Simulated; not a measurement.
```xyz
20
Lattice="5.0253 0.0000 0.0892 0.0000 9.6321 0.0000 -1.1063 0.0000 4.9274" Properties=species:S:1:pos:R:3 pbc="T T T"
Li   -0.5532    6.3973    2.4637
Li    1.9595    1.5813    2.5083
Li   -0.5532    3.2347    2.4637
Li    1.9595    8.0508    2.5083
Nb    0.0000    8.1288    0.0000
Nb    2.5126    3.3128    0.0446
Nb    0.0000    1.5033    0.0000
Nb    2.5126    6.3193    0.0446
O     0.6341    4.8160    3.9552
O     3.1468    0.0000    3.9998
O     0.7722    0.0000    1.0169
O     3.2848    4.8160    1.0615
O     0.3812    2.0031    3.7837
O     2.8939    6.8191    3.8283
O     1.0251    6.8191    1.1884
O     3.5377    2.0031    1.2330
O     1.0251    2.8130    1.1884
O     3.5377    7.6290    1.2330
O     0.3812    7.6290    3.7837
O     2.8939    2.8130    3.8283
```

Space group C2/m; a structure from a database of computed crystals, not necessarily the ambient phase; PAW files of the earlier set (soft_1).

Computed with DFT PBEsol, scalar-relativistic, plane waves, PAW.

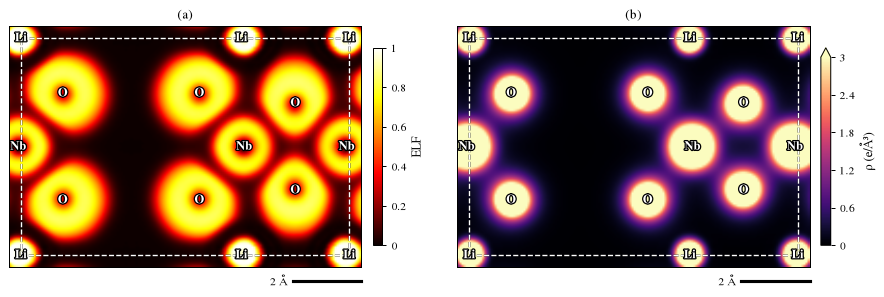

LiNbO$_{3}$. (a) ELF; (b) valence pseudo-density on the (101̄) plane of the conventional cell.

The density is the valence pseudo-density of a PAW calculation; it isn't the true density close to the nuclei.

> Read the bonding off the picture.

The section cuts through Li, Nb and O sites. Li–O (2.03 Å): ρ is about 0.3 e/Å³ halfway; the ELF peaks at about 0.85 in the valence shell of O, 0.6 Å from its nucleus, and falls to about 0 next to Li: an ionic contact with no shared pair. Nb–Nb (3.01 Å): ρ is about 0.31 e/Å³ halfway; the ELF is about 0.15 at the midpoint; no localised pair shows between them. Nb–O (2.04 Å): the density is about 0.79 e/Å³ at the midpoint; the ELF peaks at about 0.80 in the valence shell of O, 0.6 Å from its nucleus, and drops to about 0.25 between the two atoms; no shared electron pair shows on this line. Between the atoms the lowest density in this plane is 0.01 e/Å³. The features right at Li and Nb lie inside the PAW spheres, where the map follows smoothed inner orbitals and isn't to be read closely.

Run time: the PBEsol single point behind this (10 atoms in its input) took 6.9 s on 4 threads of AMD EPYC 7R43 (Zen 3), with a peak memory of 0.75 GiB. Command: `dft run input.yaml --threads 4 --pin off --max-ram 8192MiB --backend cpu --events-out ev --progress --plain --runs-dir out`. The host was shared, so the time is rough. The program was a development build.
